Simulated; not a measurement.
**Optical spectrum of ZnBr2 (model structure), level by level**

Settings are changed, step by step, from a base run on ZnBr2 (model structure). The cell was made here by substitution or stacking, whether or not such a phase is known.

Program: an electronic-structure code. Level of theory: DFT, PBE, plane-wave PAW, default files, scalar-relativistic, independent-particle optical response without local fields. Results are calculated unless marked as measured.

## 1. Starting point

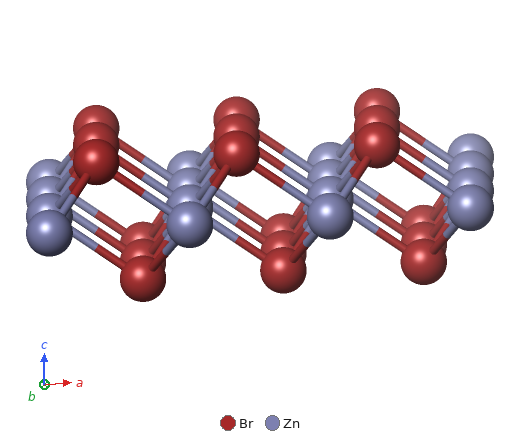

The starting structure, seen nearly edge on (bromine red, zinc blue). 3×3×1 cells are drawn. Some periodic images of atoms are drawn too.

The cell holds 3 atoms: 2 Br and 1 Zn. Its edges and angles: a = 3.718 Å, b = 3.718 Å, c = 29.575 Å, α = 90.0°, β = 90.0°, γ = 60.0°. All Mn replaced by Zn in a single layer of MnBr2. Vacuum lies along c. The height across the vacuum is the one that the program set for its solve, not the one typed.

## 2. Relaxation

The structure was built or cut out here, so it is relaxed before any spectrum is computed.

This step: DFT, PBE, plane-wave PAW, default files, scalar-relativistic, relaxation.

The input, input.yaml:

```yaml
crystal:
  lattice:
    - [3.71808924, 0.0, 0.0]
    - [1.85904461, 3.21995973, 0.0]
    - [0.0, 0.0, 19.00877751]
  atoms:
    - { symbol: Br, position: [0.66666667, 0.66666667, 0.42405312] }
    - { symbol: Br, position: [0.33333333, 0.33333333, 0.57594688] }
    - { symbol: Zn, position: [0.0, 0.0, 0.5] }
  periodic: [true, true, false]
kpoints:
  mp_grid: { grid: [7, 7, 1] }
scf:
  occupations: { method: fermi_dirac, width: 0.05 }
hamiltonian:
  xc: pbe
  pseudopotentials: { kind: paw }
output:
  forces: true
  stress: true
relax:
  f_tol: 0.02
  max_steps: 50
  cell: {}
```

The run is started by

```sh
> dft run input.yaml --threads 4 --pin off --max-ram 8192MiB --backend cpu --events-out ev --progress --plain --runs-dir out
```

Numbers of over 12 decimals in the logs are rounded to 6 here.

The program printed:

```text
[...]
F+E_penalty+E_count = -8887.84861864 eV   max|allowed force component| = 1.031e-3 eV/Å   (the final SCF, on the basis selected at the relaxed cell)
  cell:  # Å, volume = 369.4587 Å³
    - [3.798026, 5.897629855503849e-9, 0]
    - [1.899013, 3.289187, 0]
    - [0, 0, 29.574629]
  atoms:
    - { symbol: Br, position: [0.666667, 0.666667, 0.271209] }
    - { symbol: Br, position: [0.333333, 0.333333, 0.371530] }
    - { symbol: Zn, position: [0, 0, 0.321370] }
[key lines of the parts left out:]
SCF converged after 7 iterations
Free energy (F): -8887.848619 eV
Fermi energy:    -5.295621 eV
P = ½ c Tr σ = 0.0004 N/m
```

It took 7.6 s on 4 threads of Intel Xeon Platinum 8488C (Sapphire Rapids), shared host; peak memory 0.67 GiB; 25 s of CPU time.

With the open boundary the program solves in a cell lengthened to 29.6 Å along the normal; volumes below are of that cell.

Relaxation path:

| step | energy less that of the first step (eV) | largest force component (eV/Å) | volume (Å³) |
| --- | --- | --- | --- |
| 1 | 0.0000 | 0.5005 | 354.07 |
| 2 | -0.0354 | 0.2263 | 358.96 |
| 3 | -0.0498 | 0.0309 | 364.75 |
| 4 | -0.0513 | 0.0100 | 368.60 |
| 5 | -0.0513 | 0.0006 | 369.46 |
| 6* | -0.0522 | 0.0010 | 369.46 |

Relaxation steps marked * repeat the geometry before them on a plane-wave basis chosen anew for their cell, so energy and pressure can jump there.

The run keeps the 12 symmetry operations that it works with, so distortions that break them were not tested.

| cell as run | before | after | change |
| --- | --- | --- | --- |
| a (Å) | 3.718 | 3.798 | +2.1 % |
| b (Å) | 3.718 | 3.798 | +2.1 % |

The atoms that moved most (Å, along periodic axes as changes of fractional coordinates times the final cell, across vacuum about the mean position):

| atom | dx | dy | dz | length |
| --- | --- | --- | --- | --- |
| Br2 | 0.000 | 0.000 | 0.040 | 0.040 |
| Br1 | 0.000 | 0.000 | -0.040 | 0.040 |

Final coordinates:

```
Br Zn
1.0
     3.79803    0.00000    0.00000
     1.89901    3.28919    0.00000
     0.00000    0.00000   29.57463
Br Zn
2 1
Cartesian
  3.7980 2.1928 8.0209
  1.8990 1.0964 10.9879
  0.0000 0.0000 9.5044
```

The relaxation ends with a largest force component of 0.0010 eV/Å.

## 3. Spectrum

The spectrum is a sum over vertical transitions between filled and empty bands at the fixed density, so many empty bands are needed.

This step: DFT, PBE, plane-wave PAW, default files, scalar-relativistic, independent-particle optical response without local fields.

The input, input.yaml:

```yaml
crystal:
  lattice:
    - [3.7980261565, 5.9e-09, 0.0]
    - [1.8990130731, 3.2891871387, 0.0]
    - [0.0, 0.0, 17.97]
  atoms:
    - { symbol: Br, position: [0.6666666667, 0.6666666667, 0.4174471377] }
    - { symbol: Br, position: [0.3333333333, 0.3333333333, 0.5825528623] }
    - { symbol: Zn, position: [0.0, 0.0, 0.5] }
kpoints:
  mp_grid: { grid: [7, 7, 1] }
scf:
  occupations: { method: fixed }
hamiltonian:
  xc: pbe
  pseudopotentials: { kind: paw }
output:
  optics:
    e_range: [0, 15]
    de: 0.05
    sigma: 0.2
    nscf_kmesh: { grid: [18, 18, 1] }
    bands: { spectra_wanted_up_to: 15 }
```

The program printed:

```text
[...]
Crystal: 3 atoms, lattice volume = 224.489 Å³
Basis set: ecut = 420 eV, 4405 PW (Γ)
Bands: 17, of which v1, the nominal top of the filled ones, is band 13 counted from 1 (12 counted from 0)
[...]
k-points: 8 of 49
[...]
SCF 1 converged in 9 iterations: F = -8887.848773 eV  dr2 = 3.41e-13
[...]
SCF converged after 9 iterations
Free energy (F): -8887.848773 eV
[...]
Fermi energy:    -3.499654 eV
[...]
(head of the table of spectra)
# eps_inf(xx yy zz) = 2.373179 2.373179 2.178201
# eps_inf_bands = all
# eps_inf_summed_bands(xx yy zz) = 2.350726 2.350726 2.155507
# eps_inf_completed(xx yy zz) = 2.373179 2.373179 2.178201
# k_sum = mesh_cells
# eps2_relative_error = 0.0074
# eps_inf_relative_error = 0.0039
# f_sum_n_eff(xx yy zz) = 15.707396 15.707396 15.672801 of n_electrons = 26.000000
# f_sum_n_eff_momentum_only(xx yy zz) = 15.110536 15.110536 15.122829
# n_bands = 55
# n_bands_set_by = photon_energy
# valid_up_to_ev = 21.134489
# evaluated_top_ev = 37.900000
# all_electron_strengths = true
# band_completion = completed
# lanczos_steps = 8
# wanted_up_to_ev = 15.000000
# change_inside_cells = 0.0001 (estimated)
```

The job ended after 23 s (4 threads; peak memory 1.1 GiB; 88 s of CPU time).

Read-outs, printed or worked out from the files:

```
static polarisability along x                         : 1.964 Å
onset (0.5 % absorbance, or the direct gap if higher) : 3.612 eV
strongest absorbance peak                             : 6.614 eV
peak absorbance                                       : 18.47 %
least direct gap on the mesh                          : 3.545 eV
bands summed                                          : 55
spectra valid up to                                   : 21.13 eV
program's estimate of the k-sum error in Im epsilon   : 0.74 %
electrons in the f-sum                                : 15.71
```

The absorbance of the free sheet, E ∥ x or y has structure finer than the step of the table below, so its rows give means over 0.5 eV, whole bins alone (the curve runs from 0 to 15 eV). Peaks (eV: height): 5.20: 14.0, 6.60: 18.4, 8.15: 14.2, 9.15: 14.1.

The absorbance of the free sheet, E ∥ x or y by photon energy; means over each step:

| photon energy (eV) | absorbance of the free sheet, E ∥ x or y (%) |
| --- | --- |
| 3.0 | 3.7e-4 |
| 3.5 | 0.339 |
| 4.0 | 2.66 |
| 4.5 | 3.79 |
| 5.0 | 10.0 |
| 5.5 | 9.61 |
| 6.0 | 8.72 |
| 6.5 | 16.3 |
| 7.0 | 11.8 |
| 7.5 | 8.01 |
| 8.0 | 12.5 |
| 8.5 | 11.0 |
| 9.0 | 12.8 |
| 9.5 | 11.6 |
| 10.0 | 12.0 |
| 10.5 | 10.3 |
| 11.0 | 7.77 |
| 11.5 | 7.28 |
| 12.0 | 7.41 |
| 12.5 | 6.96 |
| 13.0 | 5.94 |
| 13.5 | 5.39 |
| 14.0 | 6.04 |
| 14.5 | 4.18 |

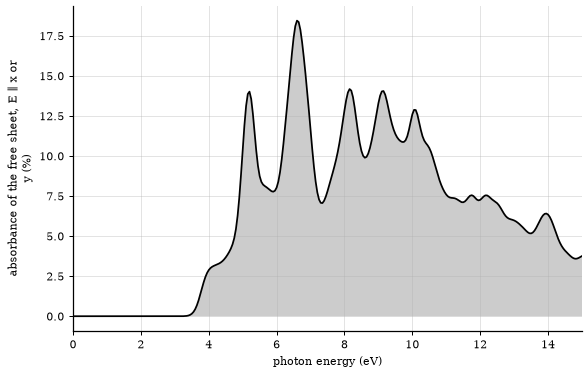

Absorbance of the free sheet, E ∥ x or y against photon energy.

## 4. Sum at the mesh points, 17×17×1

Without k·p interpolation the sum runs over the mesh points alone, as most programs do it; it is cheaper and noisier.

input.yaml, as its differences from that of step 3:

```diff
@@ -21,3 +21,4 @@
     sigma: 0.2
-    nscf_kmesh: { grid: [18, 18, 1] }
+    nscf_kmesh: { grid: [17, 17, 1] }
+    kdotp_interpolation: "off"
     bands: { spectra_wanted_up_to: 15 }
```

The program printed:

```text
[...]
Crystal: 3 atoms, lattice volume = 224.489 Å³
Basis set: ecut = 420 eV, 4405 PW (Γ)
Bands: 17, of which v1, the nominal top of the filled ones, is band 13 counted from 1 (12 counted from 0)
[...]
k-points: 8 of 49
[...]
SCF 1 converged in 9 iterations: F = -8887.848773 eV  dr2 = 3.41e-13
[...]
SCF converged after 9 iterations
Free energy (F): -8887.848773 eV
[...]
Fermi energy:    -3.499654 eV
[...]
(head of the table of spectra)
# eps_inf(xx yy zz) = 2.373149 2.373149 2.178173
# eps_inf_bands = all
# eps_inf_summed_bands(xx yy zz) = 2.350688 2.350688 2.155482
# eps_inf_completed(xx yy zz) = 2.373149 2.373149 2.178173
# k_sum = mesh_points (output.optics.kdotp_interpolation: off)
# eps_inf_relative_error = 0.0016
# f_sum_n_eff(xx yy zz) = 15.706524 15.706524 15.671973 of n_electrons = 26.000000
# f_sum_n_eff_momentum_only(xx yy zz) = 15.109327 15.109327 15.122324
# n_bands = 55
# n_bands_set_by = photon_energy
# valid_up_to_ev = 21.134489
# evaluated_top_ev = 37.550000
# all_electron_strengths = true
# band_completion = completed
# lanczos_steps = 8
# wanted_up_to_ev = 15.000000
```

Elapsed: 11 s, on 4 threads; peak memory 0.72 GiB; 40 s of CPU time.

The sum runs over mesh points 0.11 Å⁻¹ apart with no interpolation, so peaks are partly noise of the mesh and static values carry its error.

The absorbance of the free sheet has structure finer than the step of the table below, so its rows give means over 0.5 eV, whole bins alone (the curve runs from 0 to 15 eV). Peaks (eV: height): base run 5.20: 14.0, 6.60: 18.4, 8.15: 14.2, 9.15: 14.1; sum at the mesh points, 17×17×1 5.20: 14.3, 6.60: 18.8, 8.15: 13.9, 9.15: 14.3.

The runs together. The absorbance of the free sheet by photon energy; means over each step:

| photon energy (eV) | base run (%) | sum at the mesh points, 17×17×1 (%) |
| --- | --- | --- |
| 3.0 | 3.7e-4 | 2.3e-4 |
| 3.5 | 0.339 | 0.316 |
| 4.0 | 2.66 | 2.69 |
| 4.5 | 3.79 | 3.84 |
| 5.0 | 10.0 | 10.0 |
| 5.5 | 9.61 | 9.60 |
| 6.0 | 8.72 | 8.65 |
| 6.5 | 16.3 | 16.5 |
| 7.0 | 11.8 | 11.7 |
| 7.5 | 8.01 | 7.82 |
| 8.0 | 12.5 | 12.7 |
| 8.5 | 11.0 | 11.0 |
| 9.0 | 12.8 | 12.8 |
| 9.5 | 11.6 | 11.6 |
| 10.0 | 12.0 | 12.1 |
| 10.5 | 10.3 | 10.3 |
| 11.0 | 7.77 | 7.74 |
| 11.5 | 7.28 | 7.27 |
| 12.0 | 7.41 | 7.49 |
| 12.5 | 6.96 | 6.92 |
| 13.0 | 5.94 | 5.96 |
| 13.5 | 5.39 | 5.33 |
| 14.0 | 6.04 | 6.08 |
| 14.5 | 4.18 | 4.16 |

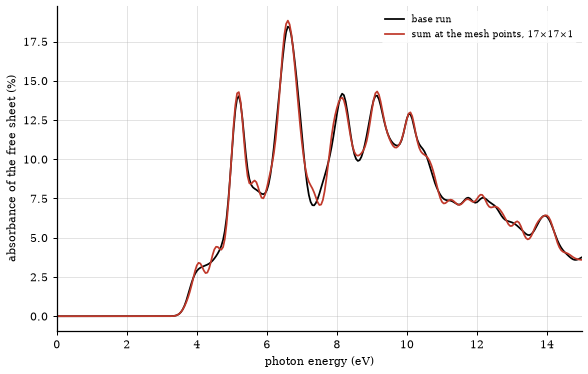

Absorbance of the free sheet against photon energy.

The static polarisability stays at 1.96 Å and the least direct gap stays at 3.54 eV, in 48 % of the base run's time.

## 5. Norm-conserving files

Norm-conserving potentials need a higher cutoff and treat the core region otherwise than PAW, so they check the potentials.

This step: DFT, PBE, plane waves, norm-conserving files, scalar-relativistic, independent-particle optical response without local fields.

input.yaml, as its differences from that of step 4:

```diff
@@ -15,3 +15,3 @@
   xc: pbe
-  pseudopotentials: { kind: paw }
+  pseudopotentials: { kind: nc }
 output:
@@ -21,4 +21,3 @@
     sigma: 0.2
-    nscf_kmesh: { grid: [17, 17, 1] }
-    kdotp_interpolation: "off"
+    nscf_kmesh: { grid: [18, 18, 1] }
     bands: { spectra_wanted_up_to: 15 }
```

The program printed:

```text
[...]
Crystal: 3 atoms, lattice volume = 224.489 Å³
Basis set: ecut = 1142.878222 eV, 19767 PW (Γ)
Bands: 21, of which v1, the nominal top of the filled ones, is band 17 counted from 1 (16 counted from 0)
[...]
k-points: 8 of 49
[...]
SCF 1 converged in 7 iterations: F = -6755.810467 eV  dr2 = 5.94e-8
[...]
SCF converged after 7 iterations
Free energy (F): -6755.810467 eV
[...]
Fermi energy:    -3.234846 eV
[...]
(head of the table of spectra)
# eps_inf(xx yy zz) = 2.382195 2.382195 2.187447
# eps_inf_bands = all
# eps_inf_summed_bands(xx yy zz) = 2.356892 2.356892 2.161924
# eps_inf_completed(xx yy zz) = 2.382195 2.382195 2.187447
# k_sum = mesh_cells
# eps2_relative_error = 0.0074
# eps_inf_relative_error = 0.0040
# f_sum_n_eff(xx yy zz) = 16.234586 16.234586 16.197233 of n_electrons = 34.000000
# f_sum_n_eff_momentum_only(xx yy zz) = 17.464958 17.464958 17.441226
# n_bands = 59
# n_bands_set_by = photon_energy
# valid_up_to_ev = 21.171114
# evaluated_top_ev = 148.850000
# band_completion = completed
# lanczos_steps = 13
# wanted_up_to_ev = 15.000000
# change_inside_cells = 0.0001 (estimated)
```

The job ended after 93 s (4 threads; peak memory 2.5 GiB).

This step gave:

```
static polarisability along x                         : 1.977 Å
onset (0.5 % absorbance, or the direct gap if higher) : 3.611 eV
strongest absorbance peak                             : 6.622 eV
peak absorbance                                       : 18.52 %
least direct gap on the mesh                          : 3.550 eV
bands summed                                          : 59
spectra valid up to                                   : 21.17 eV
electrons in the f-sum                                : 16.23
```

The absorbance of the free sheet has structure finer than the step of the table below, so its rows give means over 1 eV, whole bins alone (the curve runs from 0 to 15 eV). Peaks (eV: height): base run 5.2: 14.0, 6.6: 18.4, 8.2: 14.2, 9.2: 14.1; norm-conserving files 5.2: 14.0, 6.6: 18.5, 8.2: 14.2, 9.2: 14.3.

The runs together. The absorbance of the free sheet by photon energy; means over each step:

| photon energy (eV) | base run (%) | norm-conserving files (%) |
| --- | --- | --- |
| 2 | 0 | 0 |
| 3 | 0.0120 | 0.0119 |
| 4 | 2.34 | 2.34 |
| 5 | 8.81 | 8.81 |
| 6 | 10.1 | 10.00 |
| 7 | 12.2 | 12.3 |
| 8 | 11.4 | 11.5 |
| 9 | 12.0 | 12.1 |
| 10 | 11.5 | 11.6 |
| 11 | 8.12 | 8.19 |
| 12 | 7.35 | 7.41 |
| 13 | 5.96 | 6.05 |
| 14 | 5.52 | 5.64 |

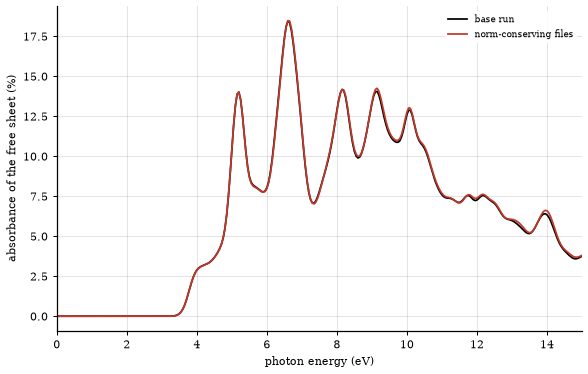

Absorbance of the free sheet against photon energy.

The static polarisability goes from 1.96 to 1.98 Å, the least direct gap hardly moves (3.545 to 3.550 eV), the onset stays at 3.61 eV and the strongest peak hardly moves (6.614 to 6.622 eV), at 4.0 times the base run's time.

## 6. The ladder

Times are for 4 threads of Intel Xeon Platinum 8488C (Sapphire Rapids), shared host. Results by setting:

| no. | run | static polarisability along x (Å) | least direct gap on the mesh (eV) | time | memory (GiB) |
| --- | --- | --- | --- | --- | --- |
| 1 | spectrum | 1.964 | 3.545 | 23 s | 1.1 |
| 2 | sum at the mesh points, 17×17×1 (k not converged) | 1.964 | 3.545 | 11 s | 0.72 |
| 3 | norm-conserving files | 1.977 | 3.550 | 93 s | 2.5 |

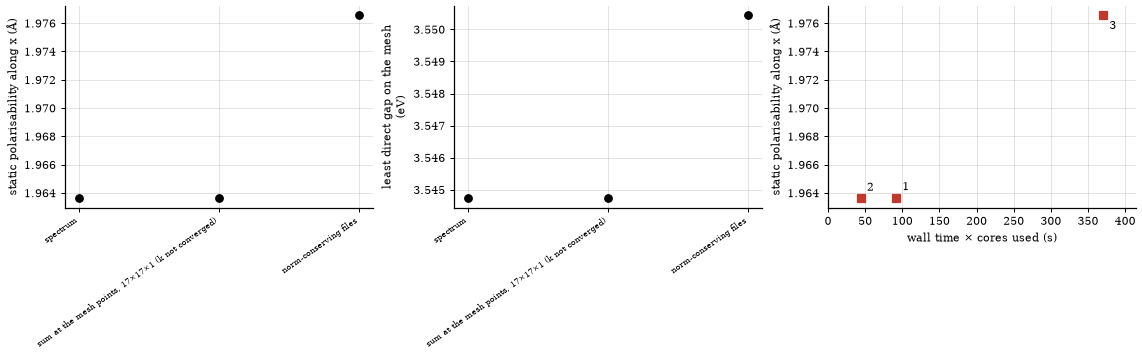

The series as plots; the last panel sets the first result against cost, with the runs numbered as in the table.

## 7. Outcome

```
static polarisability along x                         : 1.96 Å
onset (0.5 % absorbance, or the direct gap if higher) : 3.61 eV
strongest absorbance peak                             : 6.61 eV
peak absorbance                                       : 18.5 %
```

In words: The static polarisability changes by under 1 % in “norm-conserving files” and “sum at the mesh points, 17×17×1”. In the base run the highest peak of the absorbance is 18.5 % of normally incident light, at 6.61 eV (E ∥ x, up to 15 eV). Excitons and phonon-assisted transitions are missing, and so are local fields; PBE gaps are as a rule too small, which pulls the onset down and the polarisability up. In the base run ε includes the program's bounded estimate of what the bands above those summed add. In the base run the cell is 18.0 Å high, and the in-plane polarisability is (ε − 1) times that height over 4π; a run in another cell uses its own height.

[Logs are printed without paths, hosts, clocks, repeated set-up lines and the standing remarks that a program may print on its own settings, such as how far it seeks lower states.]

[Hosts, paths, dates, database ids (printed as entryN), source tags and the programs' standing remarks are cut or masked in the printed files.]
